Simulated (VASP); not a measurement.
# Lattice of CaF2 (Fluorite) across functionals and dispersion corrections

How close do the usual functionals, with and without dispersion, come to the cell of CaF2 (Fluorite)? The levels: LDA, PBE, r2SCAN, PBE + D3(BJ), r2SCAN + rVV10, SCAN, PBE + TS and revPBE + D3(BJ). LASPH is on for some levels and off for others; the table marks which. The start is a cell from a database of measured crystal structures.

Method: LDA; plane waves and PAW (Ca_sv, F), in the first sound run; inputs show where later runs differ, in VASP 6.6.1.

## Step 1: The starting structure

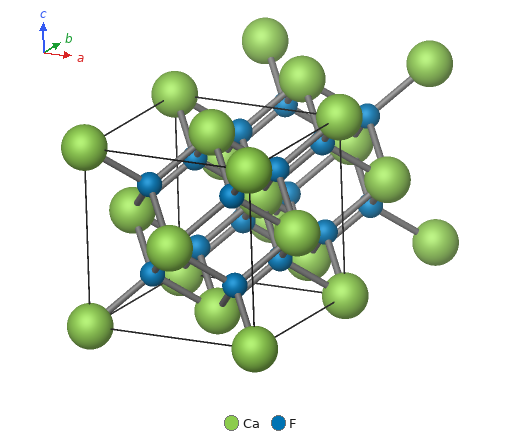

The cell as given, slightly off an axis (calcium green, fluorine blue). 1×2×1 cells are drawn. This picture shows the conventional cell, with its axes. Some periodic images of atoms are drawn too.

As a file:

```cif
data_structure
_symmetry_space_group_name_H-M 'P 1'
_symmetry_Int_Tables_number 1
_cell_length_a 3.8622
_cell_length_b 3.8622
_cell_length_c 3.8622
_cell_angle_alpha 60.000
_cell_angle_beta 60.000
_cell_angle_gamma 60.000
_cell_volume 40.74
loop_
_atom_site_label
_atom_site_type_symbol
_atom_site_fract_x
_atom_site_fract_y
_atom_site_fract_z
_atom_site_occupancy
Ca1 Ca 0.00000 0.00000 0.00000 1
F2 F 0.25000 0.25000 0.25000 1
F3 F 0.75000 0.75000 0.75000 1
```

## Step 2: Relaxation with LDA

The start need not lie at this functional's minimum. ISIF = 3 frees volume, shape and positions, and EDIFFG sets the threshold on forces and stress at which the search stops. LDA, the lowest rung, knows the local density alone.

INCAR

```
SYSTEM = CaF2
PREC = Accurate
ENCUT = 560
EDIFF = 1E-06
NELM = 100
ISMEAR = -1
SIGMA = 0.05
LREAL = .FALSE.
ALGO = Normal
GGA = CA
NBANDS = 18
LORBIT = 11
LWAVE = .FALSE.
LCHARG = .FALSE.
KPAR = 4
IBRION = 2
NSW = 60
ISIF = 3
EDIFFG = -0.01
```

POSCAR

```
CaF2
1.0
    0.0000000000      2.7310000000      2.7310000000
    2.7310000000      0.0000000000      2.7310000000
    2.7310000000      2.7310000000      0.0000000000
Ca F
1 2
Direct
    0.0000000000      0.0000000000      0.0000000000
    0.2500000000      0.2500000000      0.2500000000
    0.7500000000      0.7500000000      0.7500000000
```

KPOINTS

```
Automatic mesh
0
Gamma
8 8 8
0 0 0
```

The projector-augmented-wave data sets are Ca_sv and F (PBE family, release 64).

On the command line:

```
$ mpirun -np 4 vasp_std
```

Numbers of over 12 decimals in the logs are rounded to 6 here.

Log:

```text
[banner, memory and clock lines left out]
running    4 mpi-ranks, on    1 nodes
 distrk:  each k-point on    1 cores,    4 groups
 distr:  one band on    1 cores,    1 groups

 POSCAR found type information on POSCAR CaF
 POSCAR found :  2 types and       3 ions
|                                                                             |
|               ----> ADVICE to this user running VASP <----                  |
|                                                                             |
|     You enforced a specific xc type in the INCAR file but a different       |
|     [... a line on the potential file left out ...]
|     I HOPE YOU KNOW WHAT YOU ARE DOING!                                     |
|                                                                             |

 LDA part: xc-table for (Slater(with rela. corr.)+CA(PZ))
 , standard interpolation
 POSCAR, INCAR and KPOINTS ok, starting setup
 FFT: planning ... GRIDC
 FFT: planning ... GRID_SOFT
 FFT: planning ... GRID
 WAVECAR not read
 entering main loop
       N       E                     dE             d eps       ncg     rms          rms(c)
DAV:   1     0.226657520528E+03    0.22666E+03   -0.14074E+04  1044   0.143E+03
DAV:   2    -0.916485977850E+01   -0.23582E+03   -0.22782E+03  1288   0.371E+02
DAV:   3    -0.198043081596E+02   -0.10639E+02   -0.10614E+02  1166   0.861E+01
DAV:   4    -0.201853465840E+02   -0.38104E+00   -0.38067E+00  1684   0.123E+01
DAV:   5    -0.201883623871E+02   -0.30158E-02   -0.30156E-02  1206   0.125E+00    0.719E+00
DAV:   6    -0.191481362457E+02    0.10402E+01   -0.46732E+00  1096   0.152E+01    0.308E+00
DAV:   7    -0.191084346010E+02    0.39702E-01   -0.14139E-01  1244   0.359E+00    0.164E+00
DAV:   8    -0.190902089198E+02    0.18226E-01   -0.29441E-02  1420   0.192E+00    0.155E-01
DAV:   9    -0.190910065418E+02   -0.79762E-03   -0.46370E-03  1474   0.440E-01    0.120E-01
DAV:  10    -0.190911355778E+02   -0.12904E-03   -0.63308E-04  1180   0.255E-01    0.177E-02
DAV:  11    -0.190911387093E+02   -0.31315E-05   -0.31240E-05  1274   0.564E-02    0.465E-03
DAV:  12    -0.190911388888E+02   -0.17952E-06   -0.22035E-06  1120   0.117E-02
   1 F= -.19091139E+02 E0= -.19091139E+02  d E =-.190911E+02
 curvature:   0.00 expect dE= 0.000E+00 dE for cont linesearch  0.000E+00
 trial: gam= 0.00000 g(F)=  0.793E-48 g(S)=  0.115E+00 ort = 0.000E+00 (trialstep = 0.100E+01)
 search vector abs. value=  0.115E+00
 bond charge predicted
       N       E                     dE             d eps       ncg     rms          rms(c)
DAV:   1    -0.204698974482E+02   -0.13788E+01   -0.28627E+01  1206   0.506E+01    0.886E+00
DAV:   2    -0.192729252305E+02    0.11970E+01   -0.54040E+00  1076   0.181E+01    0.226E+00
DAV:   3    -0.191584271959E+02    0.11450E+00   -0.25572E-01  1510   0.584E+00    0.935E-01
DAV:   4    -0.191431594899E+02    0.15268E-01   -0.11507E-01  1634   0.255E+00    0.325E-01
DAV:   5    -0.191436095496E+02   -0.45006E-03   -0.16259E-03  1202   0.383E-01    0.296E-01
DAV:   6    -0.191465278883E+02   -0.29183E-02   -0.55029E-03  1700   0.458E-01    0.742E-02
DAV:   7    -0.191465380332E+02   -0.10145E-04   -0.87490E-05  1176   0.115E-01    0.359E-02
DAV:   8    -0.191465608382E+02   -0.22805E-04   -0.42952E-05  1438   0.801E-02    0.695E-03
DAV:   9    -0.191465610985E+02   -0.26025E-06   -0.27612E-06  1074   0.175E-02
   2 F= -.19146561E+02 E0= -.19146561E+02  d E =-.554222E-01
 trial-energy change:   -0.055422  1 .order   -0.052681   -0.115217    0.009855
 step:   0.9298(harm=  0.9212)  dis= 0.00000  next Energy=   -19.146906 (dE=-0.558E-01)
 bond charge predicted
       N       E                     dE             d eps       ncg     rms          rms(c)
DAV:   1    -0.191533242847E+02   -0.67634E-02   -0.14231E-01  1236   0.361E+00    0.613E-01
DAV:   2    -0.191475343713E+02    0.57899E-02   -0.25868E-02  1142   0.125E+00    0.159E-01
DAV:   3    -0.191469470019E+02    0.58737E-03   -0.11595E-03  1444   0.405E-01    0.660E-02
DAV:   4    -0.191468692848E+02    0.77717E-04   -0.65078E-04  1608   0.186E-01    0.242E-02
DAV:   5    -0.191468709473E+02   -0.16625E-05   -0.92476E-06  1156   0.288E-02    0.232E-02
DAV:   6    -0.191468871591E+02   -0.16212E-04   -0.26345E-05  1720   0.332E-02    0.828E-03
DAV:   7    -0.191468871873E+02   -0.28168E-07   -0.19125E-06  1210   0.164E-02
   3 F= -.19146887E+02 E0= -.19146887E+02  d E =-.557483E-01
 curvature:  -0.46 expect dE=-0.367E-05 dE for cont linesearch -0.367E-05
 trial: gam=-0.00830 g(F)=  0.458E-49 g(S)=  0.807E-05 ort = 0.964E-03 (trialstep = 0.986E+00)
 search vector abs. value=  0.665E-09
 reached required accuracy - stopping structural energy minimisation
```

The job ended after 8 s (4 MPI ranks of AMD EPYC 9R45, shared host; peak memory 0.58 GiB).

The logs omit lines about the potential files and the build; timing stands in the text.

From OUTCAR (step 2):

```text
ion  position               nearest neighbor table
   1  0.000  0.000  0.000-   3 2.37   3 2.37   3 2.37   2 2.37   3 2.37   2 2.37   2 2.37   2 2.37

  LATTYP: Found a face centered cubic cell.
 ALAT       =     5.4620000000

 Subroutine GETGRP returns: Found 48 space group operations
 (whereof 48 operations were pure point group operations)

The static configuration has the point symmetry O_h .

 Found     29 irreducible k-points:

   k-points           NKPTS =     29   k-points in BZ     NKDIM =     29   number of bands    NBANDS=     18

   dimension x,y,z NGX =    30 NGY =   30 NGZ =   30
   dimension x,y,z NGXF=    60 NGYF=   60 NGZF=   60

   ENCUT  =  560.0 eV  41.16 Ry    6.42 a.u.   7.45  7.45  7.45*2*pi/ulx,y,z

   NELECT =      24.0000    total number of electrons

 k-points in reciprocal lattice and weights: Automatic mesh
   0.00000000  0.00000000  0.00000000       0.002
   0.12500000  0.00000000  0.00000000       0.016
   0.25000000  0.00000000  0.00000000       0.016
   0.37500000  0.00000000  0.00000000       0.016
   0.50000000  0.00000000  0.00000000       0.008
   0.12500000  0.12500000  0.00000000       0.012
   0.25000000  0.12500000  0.00000000       0.047
   0.37500000  0.12500000  0.00000000       0.047
   0.50000000  0.12500000  0.00000000       0.047
[...]
-0.37500000  0.50000000  0.12500000       0.023
  -0.25000000  0.50000000  0.25000000       0.012

 average (electrostatic) potential at core
       1 -44.8325       2 -76.4383       3 -76.4383

 E-fermi :   0.1214

 k-point     1 :       0.0000    0.0000    0.0000
  band No.  band energies     occupation
    ...
      8      -3.4127      2.00000
      9      -3.4127      2.00000
     10      -1.2790      2.00000
     11      -1.2790      2.00000
     12      -1.2790      2.00000
     13       6.3244      0.00000
     14       8.2718      0.00000
     15       8.2718      0.00000
     16      10.7360      0.00000
     17      10.7360      0.00000
    ...

 k-point     2 :       0.1250    0.0000    0.0000
  band No.  band energies     occupation
    ...
      8      -3.3313      2.00000
      9      -3.2558      2.00000
     10      -1.4839      2.00000
     11      -1.3603      2.00000
     12      -1.3603      2.00000
     13       6.7418      0.00000
     14       8.3134      0.00000
     15       8.3134      0.00000
     16      10.5647      0.00000
     17      10.6861      0.00000
    ...

 k-point     3 :       0.2500    0.0000    0.0000
  band No.  band energies     occupation
    ...
      8      -3.1202      2.00000
      9      -2.8855      2.00000
     10      -1.9093      2.00000
     11      -1.5629      2.00000
     12      -1.5629      2.00000
     13       7.6629      0.00000
     14       8.4101      0.00000
     15       8.4101      0.00000
     16      10.2839      0.00000
     17      10.5666      0.00000
    ...

  Total       -0.0129338     -0.0129338     -0.0129338      0.0000000      0.0000000     -0.0000000
  in kB       -0.5456320     -0.5456320     -0.5456320      0.0000000      0.0000000     -0.0000000
  external PRESSURE =      -0.5456320 kB  Pullay stress =       0.0000000 kB

  energy-cutoff  :      560.00
  volume of cell :       37.98
      direct lattice vectors                 reciprocal lattice vectors
     0.000000000  2.667895765  2.667895765    -0.187413619  0.187413619  0.187413619
     2.667895765  0.000000000  2.667895765     0.187413619 -0.187413619  0.187413619
     2.667895765  2.667895765  0.000000000     0.187413619  0.187413619 -0.187413619

 POSITION                                       TOTAL-FORCE (eV/Angst)
 -----------------------------------------------------------------------------------
      0.00000      0.00000      0.00000        -0.000000     -0.000000     -0.000000
      1.33395      1.33395      1.33395        -0.000000     -0.000000     -0.000000
      4.00184      4.00184      4.00184         0.000000      0.000000      0.000000
 -----------------------------------------------------------------------------------
    total drift:                                0.000000     -0.000000      0.000000

  FREE ENERGIE OF THE ION-ELECTRON SYSTEM (eV)
  ---------------------------------------------------
  free  energy   TOTEN  =       -19.1468871873 eV

  energy  without entropy=      -19.1468871873  energy(sigma->0) =      -19.14688719

 reached required accuracy - stopping structural energy minimisation

 total charge
# of ion       s       p       d       tot
------------------------------------------
    1        2.026   5.873   0.259   8.157
    2        1.721   4.375   0.000   6.095
    3        1.721   4.375   0.000   6.095
--------------------------------------------------
tot          5.467  14.622   0.259  20.348

[... 3 further parts left out ...]
```

The gap is read on the k-mesh alone, so it is an upper bound where the band edges lie off the mesh. The PAW data sets were made with PBE, though LDA sets exist; this is a small mismatch. The run keeps the 48 symmetry operations of its start, so it cannot find a distortion of lower symmetry.

The steps of the relaxation:

```
step  energy less that of the first step (eV)  largest force (eV/Å)  pressure (GPa)  volume (Å³)
   1                                   0.0000                0.0000           -6.08        40.74
   2                                  -0.0554                0.0000            0.56        37.78
   3                                  -0.0557                0.0000           -0.05        37.98
```

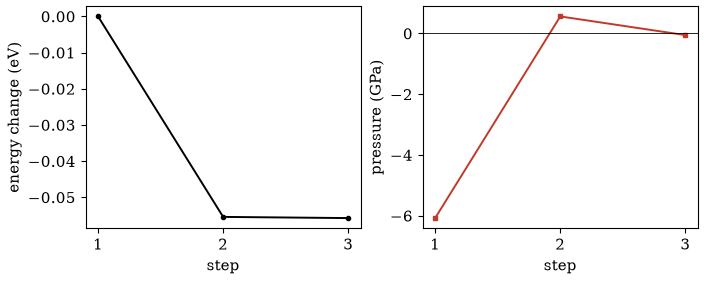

Energy and pressure along the relaxation.

| conventional cell, symmetrised | before | after | change |
| --- | --- | --- | --- |
| a (Å) | 5.462 | 5.336 | -2.3 % |
| b (Å) | 5.462 | 5.336 | -2.3 % |
| c (Å) | 5.462 | 5.336 | -2.3 % |
| volume (Å³/atom) | 13.58 | 12.66 | -6.8 % |

Final coordinates:

```xyz
3
Lattice="0.0000 2.6679 2.6679 2.6679 0.0000 2.6679 2.6679 2.6679 0.0000" Properties=species:S:1:pos:R:3 pbc="T T T"
Ca    0.0000    0.0000    0.0000
F     1.3339    1.3339    1.3339
F     4.0018    4.0018    4.0018
```

Numbers from this step:

* electrons: 24
* bands: 18
* irreducible k-points: 29
* symmetry operations: 48
* free energy (TOTEN): -19.15 eV
* Fermi energy: 0.1214 eV
* pressure: -0.05456 GPa
* metallic: no
* valence top at k: 0.5, 0.5, 0
* conduction bottom at k: 0, 0, 0
* least direct gap at k: 0, 0, 0
* SCF cycles over all ionic steps: 28
* gap on the k-mesh: 7.332 eV
* least direct gap on the k-mesh: 7.603 eV

It ends with forces that vanish by symmetry and a pressure of -0.05 GPa. The volume lies -6.8 % from that of the database's start, which holds the thermal and zero-point expansion of its experiment. LDA is known to overbind. The conventional cell has a = 5.336 Å.

[end of part 1 of 3]

[Lines on the potential files, build, host, timing and source positions are cut from VASP's logs without a mark.]

[Logs are printed without paths, hosts, clocks, repeated set-up lines and the standing remarks that a program may print on its own settings, such as how far it seeks lower states.]

[Hosts, paths, dates, database ids (printed as entryN), source tags and the programs' standing remarks are cut or masked in the printed files.]

[A measured line is paired with the nearest computed mode of its activity, which favours agreement.]

[In band tables of VASP the shares of atoms and orbitals are scaled to a sum of 1 inside the atoms' spheres.]
